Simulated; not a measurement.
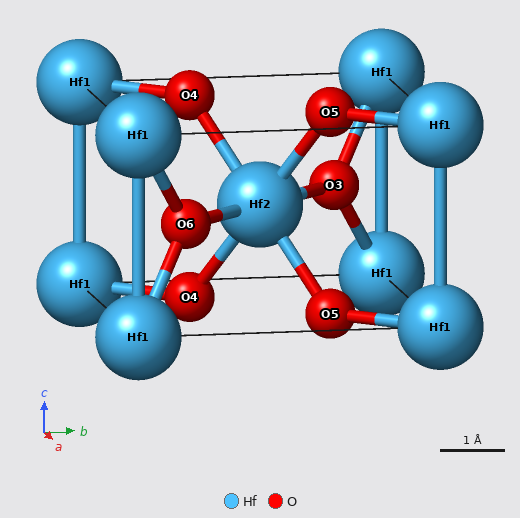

*The starting structure (ball-and-stick view of the cell of the calculation, seen slightly off an axis; atoms are numbered from 1 in the order of the input). An atom can appear more than once, as a periodic image.*

**Geometry relaxation of HfO2 (part 1 of 2)**

System: HfO2 (P4₂/mnm, 6 atoms in the cell).
Method: DFT PBE, scalar-relativistic, plane waves, PAW, PAW set soft_1, no spin polarisation.

The structure derives from a Materials Project entry. Figures and captions count atoms from 1; the log counts them from 0 in places.

What the program printed
```
Engine: dft, aarch64-unknown-linux-gnu
Pseudopotentials: kind: paw
Pseudopotential: Hf, paw, valence charge 26, recommended cutoff 420 eV (normal), [file]
Pseudopotential: O, paw, valence charge 6, recommended cutoff 420 eV (normal), [file]
Functional definition: PBE
  parameter kappa = 0.804
  parameter beta = 0.06672455060314922
  exchange = pbe_x(kappa = kappa, mu = beta*pi^2/3)
  correlation = pbe_c(beta = beta)
Crystal: 6 atoms, lattice volume = 74.270 Å³
Basis set: ecut = 420 eV, 1439 PW (Γ), exchange–correlation on 72×72×48 points (8 copies of the dense FFT grid, shifted against one another)
Bands: 46, of which v1, the nominal top of the filled ones, is band 38 counted from 1 (37 counted from 0)
Symmetry: 16 space group operations
Space group: P42/mnm (ITA 136), of the structure as read, at distance tolerance 4.2e-5 Å
k-points: 24 of 96
Non-local potential: Hf, projectors of the file, l = 0: 3, l = 1: 2, l = 2: 2, l = 3: 3
Non-local potential: O, projectors of the file, l = 0: 2, l = 1: 2, l = 2: 1
PAW form: soft (Blöchl's): semilocal exchange-correlation on the pseudo side does not see the compensation charge
PAW one-centre angular grid: Hf, 590 points (default); XC on 64 Gauss nodes
PAW one-centre angular grid: O, 110 points (default); XC on 64 Gauss nodes
Initial density: superposition of atomic densities (chi_scale 0.1, normalization cell, long waves kept (reshape's long-wave potential 0.00 eV rms))
Initial wavefunctions: pseudopotential atomic-orbital guess
Functional: x = pbe(κ = 0.804, μ = 0.2195149727645171), c = pbe(β = 0.06672455060314922)
SCF iter   1: F=—  HF=-33726.189366 eV  |F-HF|=—  |Δ(HF+E_count)|=         —  Δρ=8.40e-2  dr2=4.36e0  ethr=3.10e-3  ⟨swp⟩=5.3  Hψ=3522  notcnv=0
preconditioner: auto → Resta (q_TF=auto, 2.739 Å⁻¹)  ε∞=4.6  [insulator: Δε(μ)=3.225 eV  Ē_g=19.146 eV  σ=0.100 eV  W_gap=1.00  n_scr=30 (ndim 8)  ℏωp=36.6 eV  f_vac=0.005  D(μ)=0.00/eV (n_scr^D=0)  ε∞_Penn≈4.6]
SCF iter   2: F=—  HF=-33725.191233 eV  |F-HF|=—  |Δ(HF+E_count)|=   9.98e-1  Δρ=4.13e-2  dr2=1.20e0  ethr=3.10e-3  ⟨swp⟩=2.1  Hψ=2349  notcnv=0  defer=47
SCF iter   3: F=—  HF=-33724.943364 eV  |F-HF|=—  |Δ(HF+E_count)|=   2.48e-1  Δρ=2.14e-2  dr2=2.99e-1  ethr=1.58e-3  ⟨swp⟩=2.0  Hψ=1918  notcnv=0  defer=47
SCF iter   4: F=—  HF=-33724.803119 eV  |F-HF|=—  |Δ(HF+E_count)|=   1.40e-1  Δρ=7.37e-3  dr2=2.88e-2  ethr=3.94e-4  ⟨swp⟩=2.1  Hψ=2162  notcnv=0  defer=45
SCF iter   5: F=—  HF=-33724.822864 eV  |F-HF|=—  |Δ(HF+E_count)|=   1.97e-2  Δρ=2.76e-3  dr2=3.98e-3  ethr=3.79e-5  ⟨swp⟩=2.0  Hψ=2117  notcnv=0  defer=45
SCF iter   6: F=—  HF=-33724.823854 eV  |F-HF|=—  |Δ(HF+E_count)|=   9.90e-4  Δρ=7.83e-4  dr2=3.49e-4  ethr=5.24e-6  ⟨swp⟩=2.0  Hψ=1817  notcnv=0  defer=45
SCF iter   7: F=—  HF=-33724.823992 eV  |F-HF|=—  |Δ(HF+E_count)|=   1.38e-4  Δρ=3.97e-4  dr2=1.02e-4  ethr=4.59e-7  ⟨swp⟩=2.0  Hψ=1944  notcnv=0  defer=45
SCF iter   8: F=—  HF=-33724.824122 eV  |F-HF|=—  |Δ(HF+E_count)|=   1.30e-4  Δρ=6.80e-5  dr2=3.34e-6  ethr=1.34e-7  ⟨swp⟩=2.0  Hψ=1971  notcnv=0  defer=45
SCF iter   9: F=—  HF=-33724.824073 eV  |F-HF|=—  |Δ(HF+E_count)|=   4.93e-5  Δρ=1.48e-5  dr2=1.66e-7  ethr=4.39e-9  ⟨swp⟩=2.1  Hψ=1982  notcnv=0  defer=45
SCF iter  10: F=-33724.824073 eV  HF=-33724.824073 eV  |F-HF|=6.80e-9  |Δ(HF+E_count)|=   2.14e-7  Δρ=2.68e-6  dr2=3.96e-9  ethr=1.32e-10  ⟨swp⟩=11.3  Hψ=4844  notcnv=0
SCF 1 converged in 10 iterations: F = -33724.824073 eV  dr2 = 3.96e-9
  greatest PAW one-centre occupation: 0.999 electrons in one spin orbital (limit 2), on the Hf atom at site 1 (counted from 0), in its partial waves of l = 0
relax step   1: F+E_penalty+E_count = -33724.82407292 eV  Δ(F+E_penalty+E_count) = +0.000e0 eV  max|allowed force component| = 5.739e-2 eV/Å  Δτ_max = 0.0000 Å  P = +8.636 GPa  Ω = 74.270 Å³  (10 SCF iters, dr2 threshold 1.00e-7 eV, accepted)
Crystal: 6 atoms, lattice volume = 77.562 Å³
Basis set: ecut = 420 eV, 1503 PW (Γ), exchange–correlation on 72×72×48 points (8 copies of the dense FFT grid, shifted against one another)
Initial density: handed on by an earlier stage of this run
Initial wavefunctions: those handed on with the density
iter 1 solved again at ethr=3.98e-5 eV; its pass at ethr=3.10e-3 eV (dr2=3.03e-2 eV) is discarded
SCF iter   1: F=—  HF=-33724.895173 eV  |F-HF|=—  |Δ(HF+E_count)|=         —  Δρ=6.25e-3  dr2=2.98e-2  ethr=3.98e-5  ⟨swp⟩=1.4  Hψ=5290  notcnv=0
preconditioner: auto → Resta (q_TF=auto, 2.719 Å⁻¹)  ε∞=5.0  [insulator: Δε(μ)=3.900 eV  Ē_g=17.798 eV  σ=0.100 eV  W_gap=1.00  n_scr=30 (ndim 8)  ℏωp=35.8 eV  f_vac=0.107  D(μ)=0.00/eV (n_scr^D=0)  ε∞_Penn≈5.0]
SCF iter   2: F=—  HF=-33724.887633 eV  |F-HF|=—  |Δ(HF+E_count)|=   7.54e-3  Δρ=2.61e-3  dr2=8.74e-3  ethr=3.91e-5  ⟨swp⟩=2.0  Hψ=1439  notcnv=0
SCF iter   3: F=—  HF=-33724.885024 eV  |F-HF|=—  |Δ(HF+E_count)|=   2.61e-3  Δρ=1.41e-3  dr2=2.11e-3  ethr=1.15e-5  ⟨swp⟩=2.8  Hψ=1954  notcnv=0
SCF iter   4: F=—  HF=-33724.884611 eV  |F-HF|=—  |Δ(HF+E_count)|=   4.13e-4  Δρ=4.51e-4  dr2=1.81e-4  ethr=2.77e-6  ⟨swp⟩=2.0  Hψ=1970  notcnv=0
SCF iter   5: F=—  HF=-33724.884654 eV  |F-HF|=—  |Δ(HF+E_count)|=   4.32e-5  Δρ=1.73e-4  dr2=2.24e-5  ethr=2.38e-7  ⟨swp⟩=2.0  Hψ=1862  notcnv=0
SCF iter   6: F=—  HF=-33724.884634 eV  |F-HF|=—  |Δ(HF+E_count)|=   2.04e-5  Δρ=5.66e-5  dr2=2.21e-6  ethr=2.95e-8  ⟨swp⟩=2.3  Hψ=2161  notcnv=0
SCF iter   7: F=—  HF=-33724.884638 eV  |F-HF|=—  |Δ(HF+E_count)|=   4.42e-6  Δρ=2.61e-5  dr2=5.77e-7  ethr=7.89e-10  ⟨swp⟩=7.2  Hψ=5564  notcnv=0
SCF iter   8: F=-33724.884639 eV  HF=-33724.884639 eV  |F-HF|=4.53e-9  |Δ(HF+E_count)|=   9.87e-7  Δρ=5.01e-6  dr2=1.87e-8  ethr=7.60e-10  ⟨swp⟩=5.8  Hψ=4692  notcnv=0
SCF 2 converged in 8 iterations: F = -33724.884639 eV  dr2 = 1.87e-8
relax step   2: F+E_penalty+E_count = -33724.88463898 eV  Δ(F+E_penalty+E_count) = -6.057e-2 eV  max|allowed force component| = 3.775e-2 eV/Å  Δτ_max = 0.0007 Å  P = -1.464 GPa  Ω = 77.562 Å³  energy of the carried Pulay correction = -9.168e-3 eV  (8 SCF iters, dr2 threshold 6.00e-7 eV, accepted)
Crystal: 6 atoms, lattice volume = 77.077 Å³
iter 1 solved again at ethr=1.17e-6 eV; its pass at ethr=3.10e-3 eV (dr2=8.91e-4 eV) is discarded
SCF iter   1: F=—  HF=-33724.888713 eV  |F-HF|=—  |Δ(HF+E_count)|=         —  Δρ=9.08e-4  dr2=6.24e-4  ethr=1.17e-6  ⟨swp⟩=2.0  Hψ=5091  notcnv=0
preconditioner: auto → Resta (q_TF=auto, 2.722 Å⁻¹)  ε∞=5.0  [insulator: Δε(μ)=3.898 eV  Ē_g=17.870 eV  σ=0.100 eV  W_gap=1.00  n_scr=30 (ndim 8)  ℏωp=35.9 eV  f_vac=0.096  D(μ)=0.00/eV (n_scr^D=0)  ε∞_Penn≈5.0]
SCF iter   2: F=—  HF=-33724.888562 eV  |F-HF|=—  |Δ(HF+E_count)|=   1.51e-4  Δρ=3.89e-4  dr2=1.89e-4  ethr=8.21e-7  ⟨swp⟩=2.0  Hψ=1389  notcnv=0
SCF iter   3: F=—  HF=-33724.888392 eV  |F-HF|=—  |Δ(HF+E_count)|=   1.70e-4  Δρ=1.94e-4  dr2=4.16e-5  ethr=2.48e-7  ⟨swp⟩=2.7  Hψ=1967  notcnv=0
SCF iter   4: F=—  HF=-33724.888383 eV  |F-HF|=—  |Δ(HF+E_count)|=   9.00e-6  Δρ=7.15e-5  dr2=4.43e-6  ethr=5.47e-8  ⟨swp⟩=2.0  Hψ=1990  notcnv=0
SCF iter   5: F=—  HF=-33724.888386 eV  |F-HF|=—  |Δ(HF+E_count)|=   3.27e-6  Δρ=3.63e-5  dr2=9.71e-7  ethr=5.83e-9  ⟨swp⟩=2.0  Hψ=1783  notcnv=0
SCF iter   6: F=-33724.888386 eV  HF=-33724.888386 eV  |F-HF|=8.24e-8  |Δ(HF+E_count)|=   8.45e-7  Δρ=8.22e-6  dr2=4.95e-8  ethr=7.89e-10  ⟨swp⟩=6.2  Hψ=5215  notcnv=0
SCF 3 converged in 6 iterations: F = -33724.888386 eV  dr2 = 4.95e-8
relax step   3: F+E_penalty+E_count = -33724.88838564 eV  Δ(F+E_penalty+E_count) = -3.747e-3 eV  max|allowed force component| = 7.312e-3 eV/Å  Δτ_max = 0.0013 Å  P = -0.085 GPa  Ω = 77.077 Å³  energy of the carried Pulay correction = -7.842e-3 eV  (6 SCF iters, dr2 threshold 6.00e-7 eV, accepted)
Initial wavefunctions: pseudopotential atomic-orbital guess (no wavefunctions were taken with the density)
iter 1 solved again at ethr=1.74e-7 eV; its pass at ethr=3.10e-3 eV (dr2=1.33e-4 eV) is discarded
SCF iter   1: F=—  HF=-33724.896938 eV  |F-HF|=—  |Δ(HF+E_count)|=         —  Δρ=4.70e-4  dr2=1.24e-5  ethr=1.74e-7  ⟨swp⟩=3.7  Hψ=6852  notcnv=0
preconditioner: auto → Resta (q_TF=auto, 2.722 Å⁻¹)  ε∞=5.0  [insulator: Δε(μ)=3.904 eV  Ē_g=17.864 eV  σ=0.100 eV  W_gap=1.00  n_scr=30 (ndim 8)  ℏωp=35.9 eV  f_vac=0.097  D(μ)=0.00/eV (n_scr^D=0)  ε∞_Penn≈5.0]
SCF iter   2: F=—  HF=-33724.897934 eV  |F-HF|=—  |Δ(HF+E_count)|=   9.96e-4  Δρ=2.37e-4  dr2=5.32e-6  ethr=1.63e-8  ⟨swp⟩=2.1  Hψ=2020  notcnv=0
SCF iter   3: F=—  HF=-33724.898225 eV  |F-HF|=—  |Δ(HF+E_count)|=   2.91e-4  Δρ=1.13e-4  dr2=7.50e-7  ethr=7.00e-9  ⟨swp⟩=2.0  Hψ=1583  notcnv=0
SCF iter   4: F=—  HF=-33724.898304 eV  |F-HF|=—  |Δ(HF+E_count)|=   7.96e-5  Δρ=7.39e-6  dr2=2.44e-8  ethr=9.87e-10  ⟨swp⟩=2.1  Hψ=1833  notcnv=0
SCF iter   5: F=-33724.898304 eV  HF=-33724.898304 eV  |F-HF|=2.93e-8  |Δ(HF+E_count)|=   1.12e-7  Δρ=2.96e-6  dr2=2.64e-9  ethr=7.89e-12  ⟨swp⟩=6.7  Hψ=5483  notcnv=0
SCF 4 converged in 5 iterations: F = -33724.898304 eV  dr2 = 2.64e-9
relax step   4: F+E_penalty+E_count = -33724.89830445 eV  Δ(F+E_penalty+E_count) = -9.919e-3 eV  max|allowed force component| = 7.425e-3 eV/Å  Δτ_max = 0.0000 Å  P = +0.158 GPa  Ω = 77.077 Å³  stress off target by 2.42e-1 GPa  SCF on the basis re-selected at this cell (its energy is not comparable with the rows above)  (5 SCF iters)
```

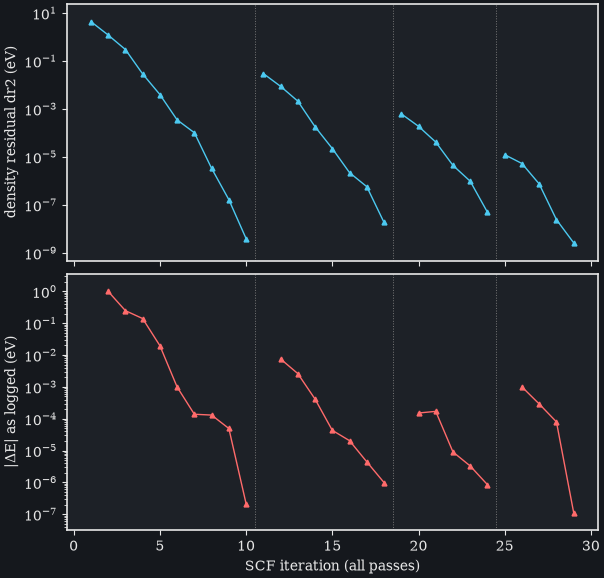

*Convergence of the self-consistent field: density residual dr2 and size of the energy change against the SCF iteration. The dotted lines part the SCF passes of the relaxation: geometry steps, rejected trials and re-solves on a re-selected basis.*

The passes take 10, 8, 6 and 5 iterations.

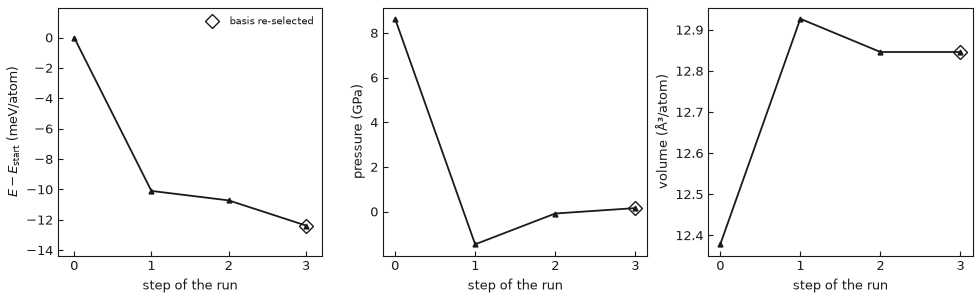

*Progress of the relaxation, step by step (the first geometry is step 0 here and step 1 in the log).*

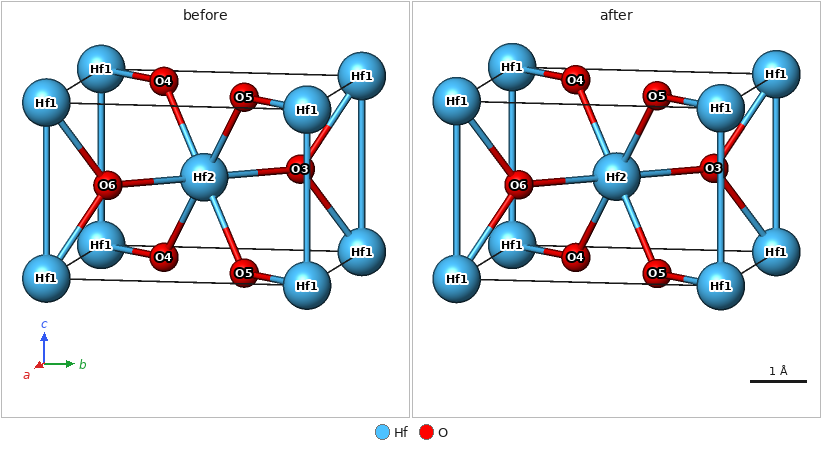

*Before (left) and after (right) the relaxation, at one scale (ball-and-stick view of the cell of the calculation, seen slightly off an axis).*

The atoms keep their places relative to the cell (all moves are under 0.005 Å). The drawn cell changes as follows: a = b 4.814 → 4.878 Å (+1.3 %), c 3.205 → 3.239 Å (+1.1 %); the volume changes by +3.8 %. Among the contacts that change: Hf1–Hf1 3.205 → 3.239 Å, Hf1–O3 2.081 → 2.105 Å. The space group stays P4_2/mnm (No. 136). After 2 geometry steps the energy has fallen by 10.7 meV per atom. Largest force component: 0.057 eV/Å at the start, 0.0074 eV/Å at the end. The pressure goes from 8.64 to 0.16 GPa. A last SCF at the same geometry on a re-selected plane-wave basis shifts the energy by −1.7 meV per atom. (Atoms are counted from 1 in the order of the input.)

A run of the PBE cell relaxation behind this (6 atoms in its input) took 13 s on 4 threads of Arm Neoverse N1, with a peak memory of 0.44 GiB. Launch command: `dft run input.yaml --threads 4 --pin off --max-ram 8192MiB --backend cpu --events-out ev --progress --plain --runs-dir out`. The host was shared, so the time is rough. The program was a development build.
